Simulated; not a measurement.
C6H18AlP (charge +1): single-point calculation

- system: C6H18AlP, charge +1, multiplicity 2
- method: UKS wB97M-V/6-31G*

Some settings of this run were made unusual or wrong on purpose. The geometry comes from this level: PBE0-D4/def2-TZVP.

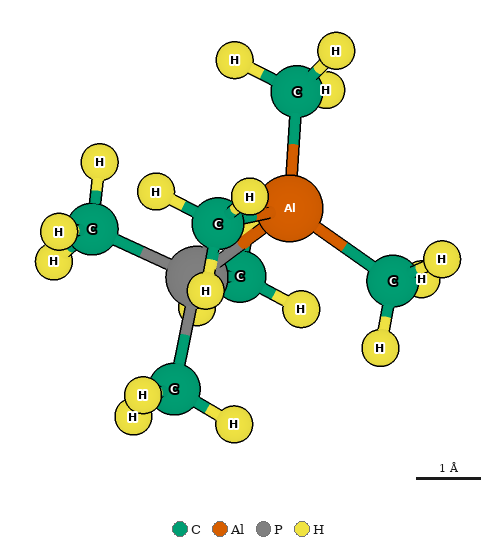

*The structure (ball-and-stick view, seen at a tilt). Sticks mark near contacts.*

Bond lengths as drawn: Al–C 1.99 Å, Al–P 2.48 Å, C–H 1.09 to 1.10 Å and C–P 1.82 Å.

**Outcome**

- outcome: converged
- total energy: −22336.4890 eV
- ⟨S²⟩: 0.773
- SCF solution under orbital rotations: stable
- largest force (length of the vector): 12.458 eV/Å
- hardware: 4 CPU threads, shared host
- wall time: 70 s (CPU time 4.4 min)
- peak memory: 1.1 GiB

**Diagnosis**

A setting was made wrong on purpose: grid. The run converged all the same; its numbers are those of the faulty input and shouldn't be used.

**The input**
```yaml
crystal:
  periodic: [false, false, false]
  atoms:
    - {symbol: C, position_ang: [-0.852941, -1.875993, -1.672611]}
    - {symbol: Al, position_ang: [-0.495697, -1.342895, 0.206642]}
    - {symbol: C, position_ang: [1.080954, -2.163818, 1.091923]}
    - {symbol: C, position_ang: [-2.073189, -0.959288, 1.350259]}
    - {symbol: P, position_ang: [0.355133, 0.961964, -0.148179]}
    - {symbol: C, position_ang: [-0.815575, 2.080322, -0.974994]}
    - {symbol: C, position_ang: [0.802102, 1.845130, 1.376664]}
    - {symbol: C, position_ang: [1.855280, 1.064584, -1.169888]}
    - {symbol: H, position_ang: [-1.602881, -1.243563, -2.160752]}
    - {symbol: H, position_ang: [0.046427, -1.863532, -2.298462]}
    - {symbol: H, position_ang: [-1.241207, -2.900584, -1.711795]}
    - {symbol: H, position_ang: [1.976192, -2.158720, 0.460102]}
    - {symbol: H, position_ang: [1.342221, -1.675627, 2.037497]}
    - {symbol: H, position_ang: [0.879895, -3.214320, 1.332941]}
    - {symbol: H, position_ang: [-1.806220, -0.480871, 2.299210]}
    - {symbol: H, position_ang: [-2.592532, -1.889428, 1.609453]}
    - {symbol: H, position_ang: [-2.813915, -0.320592, 0.856183]}
    - {symbol: H, position_ang: [-1.727527, 2.146297, -0.379165]}
    - {symbol: H, position_ang: [-1.077615, 1.665360, -1.949753]}
    - {symbol: H, position_ang: [-0.397212, 3.080614, -1.108116]}
    - {symbol: H, position_ang: [1.572737, 1.279987, 1.903687]}
    - {symbol: H, position_ang: [1.170077, 2.852677, 1.169837]}
    - {symbol: H, position_ang: [-0.074700, 1.906157, 2.023595]}
    - {symbol: H, position_ang: [2.190428, 2.096441, -1.297447]}
    - {symbol: H, position_ang: [2.648731, 0.482444, -0.698124]}
    - {symbol: H, position_ang: [1.651024, 0.627265, -2.148687]}
basis:
  gaussian: {orbitals: "6-31G*", final_grid: {core_spheres: 1, valence_spheres: 1, degree: 3}}
total_charge: 1
magnetization: {spin_polarized: true, initial_magnetization: 1}
hamiltonian: {xc: {name: wB97M-V}}
output: {forces: true}
```

Run as:
```bash
dft run in.yaml --threads 4 --pin off --events-out ev --progress --plain --max-ram 46080MiB --backend cpu
```

**Output**
```
Functional definition: wB97M-V
  name "wB97M-V"
  cite "Mardirossian & Head-Gordon, J. Chem. Phys. 144, 214110 (2016) doi:10.1063/1.4952647"
  cite "Becke, J. Chem. Phys. 107, 8554 (1997) doi:10.1063/1.475007"
  cite "Vydrov & Van Voorhis, J. Chem. Phys. 133, 244103 (2010) doi:10.1063/1.3521275"
  # Of w^i u^j: cxij and so on, Table III.
  parameter omega = 0.3/bohr
  parameter cx = 0.15
  parameter cx01 = 1.007
  parameter cx10 = 0.259
  parameter css00 = 0.443
  parameter css04 = -1.437
  parameter css10 = -4.535
  parameter css20 = -3.390
  parameter css43 = 4.278
  parameter cos00 = 1.000
  parameter cos10 = 1.358
  parameter cos20 = 2.924
  parameter cos21 = -8.812
  parameter cos60 = -1.390
  parameter cos61 = 9.142
  parameter b = 6.0
  parameter c = 0.01
  gx(w, u) = 1 - cx + cx01*u + cx10*w
  gss(w, u) = css00 + css04*u^4 + css10*w + css20*w^2 + css43*w^4*u^3
  gos(w, u) = cos00 + cos10*w + (cos20 + cos21*u)*w^2 + (cos60 + cos61*u)*w^6
  exchange = spin_sum(e_x_unif_sr(omega)*gx(b97_w, b97_u_x)) + cx*exact_x_sr(omega) + exact_x_lr(omega)
  correlation = spin_sum(e_c_pw_mod_same_spin*gss(b97_w, b97_u_same))
      + integral(e_c_pw_mod_opposite_spin*gos(b97_w_opposite, b97_u_opposite)) + vv10(b, c)
1761 factors; integrals over basis functions are off by at most 6.8e-4 eV
522 factors; integrals over basis functions are off by at most 3.6e-6 eV
mean field evaluation 1: about -22374.9906 eV, gradient 5.1e1 eV
mean field evaluation 2: about -22380.3723 eV, gradient 3.8e1 eV
mean field evaluation 4: about -22387.2120 eV, gradient 1.1e0 eV
mean field evaluation 8: about -22335.1372 eV, gradient 4.0e0 eV
mean field evaluation 16: about -22335.6696 eV, gradient 3.4e0 eV
mean field evaluation 32: about -22336.4155 eV, gradient 2.9e0 eV
mean field -22336.48889419 eV, -820.8508266453 hartree, gradient 1.5e-5 eV, S^2 0.773026; 4 other end points of the search recorded, 0 dependent functions left out
the calculation of the forces begins
reference -22336.48897490 eV, -820.8508296116 hartree; 41, 40 occupied and 123, 124 virtual orbitals, 1761 factors
Total energy: -22336.48897490 eV, -820.8508296116 hartree
Atom 0 at    -0.852941    -1.875993    -1.672611 Å, force     1.931251     4.837159     1.401731 eV/Å
Atom 1 at    -0.495697    -1.342895     0.206642 Å, force    -1.505223    -2.759573    -5.513497 eV/Å
Atom 2 at     1.080954    -2.163818     1.091923 Å, force     3.323745     0.705118     0.198043 eV/Å
Atom 3 at    -2.073189    -0.959288     1.350259 Å, force    -1.937871     2.673711     0.633635 eV/Å
Atom 4 at     0.355133     0.961964    -0.148179 Å, force     3.918192    11.012931    -4.308832 eV/Å
Atom 5 at    -0.815575     2.080322    -0.974994 Å, force     2.646706    -6.912373     5.032334 eV/Å
Atom 6 at     0.802102     1.845130     1.376664 Å, force    -2.746491    -7.326868     0.496788 eV/Å
Atom 7 at     1.855280     1.064584    -1.169888 Å, force    -5.889164    -3.720795     5.625776 eV/Å
Atom 8 at    -1.602881    -1.243563    -2.160752 Å, force     0.726882    -1.435217     2.083843 eV/Å
Atom 9 at     0.046427    -1.863532    -2.298462 Å, force    -1.165422    -0.741404     2.207849 eV/Å
Atom 10 at    -1.241207    -2.900584    -1.711795 Å, force     0.241446     0.515859     0.563681 eV/Å
Atom 11 at     1.976192    -2.158720     0.460102 Å, force    -1.592504    -0.155530     1.474705 eV/Å
Atom 12 at     1.342221    -1.675627     2.037497 Å, force    -1.121648    -0.862595    -1.178942 eV/Å
Atom 13 at     0.879895    -3.214320     1.332941 Å, force    -0.463435     0.304024    -0.013403 eV/Å
Atom 14 at    -1.806220    -0.480871     2.299210 Å, force     0.097390    -1.260785    -1.275617 eV/Å
Atom 15 at    -2.592532    -1.889428     1.609453 Å, force     0.542060    -0.085944    -0.096022 eV/Å
Atom 16 at    -2.813915    -0.320592     0.856183 Å, force     1.250498    -1.271369     1.219220 eV/Å
Atom 17 at    -1.727527     2.146297    -0.379165 Å, force     1.675876     0.462480    -2.274835 eV/Å
Atom 18 at    -1.077615     1.665360    -1.949753 Å, force     0.644486     0.590131     0.611031 eV/Å
Atom 19 at    -0.397212     3.080614    -1.108116 Å, force     0.496358    -0.018306     0.025595 eV/Å
Atom 20 at     1.572737     1.279987     1.903687 Å, force    -1.276643     1.835619    -2.364071 eV/Å
Atom 21 at     1.170077     2.852677     1.169837 Å, force     0.028790     0.210339    -0.647347 eV/Å
Atom 22 at    -0.074700     1.906157     2.023595 Å, force     1.825713     0.668018    -2.580764 eV/Å
Atom 23 at     2.190428     2.096441    -1.297447 Å, force    -0.374810     0.322340     0.093718 eV/Å
Atom 24 at     2.648731     0.482444    -0.698124 Å, force    -1.240228     1.549097    -2.067162 eV/Å
Atom 25 at     1.651024     0.627265    -2.148687 Å, force    -0.035952     0.863932     0.652543 eV/Å
Dipole moment:    -0.021037    -0.213401     0.665359 e Å
```

Hardware: 4 threads of AMD EPYC 7R13. The machine was shared, and the program was a development build.
